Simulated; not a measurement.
# CrPdO₂: magnetic order against temperature

CrPdO₂, trigonal, space group R3̄m (No. 166), with a = 2.944 Å and c = 18.058 Å. Classical Heisenberg spins (512 of them), simulated by Monte Carlo with exchange couplings computed with PBEsol with a Hubbard term (U − J = 3.5 eV on Cr, a chosen value on which the result depends).

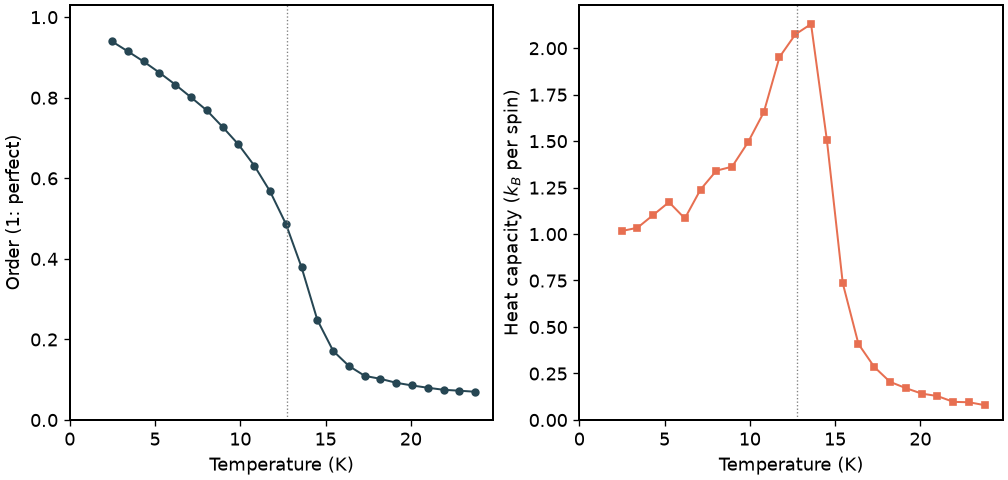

The heat capacity peaks near 12.8 K, where the ferromagnetic order breaks down; the grid of temperatures makes this uncertain by some 0.9 K. Mean-field theory with the same couplings puts the transition at 16.8 K, about 30 % higher, because it leaves out the fluctuations of neighbouring spins. Couplings and temperature belong to the order that was computed; the real material may order differently. Above the peak a little order remains because the simulated piece of crystal is finite, and the scatter of the points is statistical. Towards low temperature the heat capacity tends to one k_B per spin, not to zero: the spins are classical vectors.

The run (SCF, exchange couplings and bands, from a saved state, PBEsol+U, spin-polarised, CrPdO2, 4 atoms, k-mesh 10×10×10, cutoff 420 eV) took 2.6 min on 4 threads of Intel Xeon Platinum 8488C (Sapphire Rapids), shared host. The earlier runs whose files it reads are not counted.
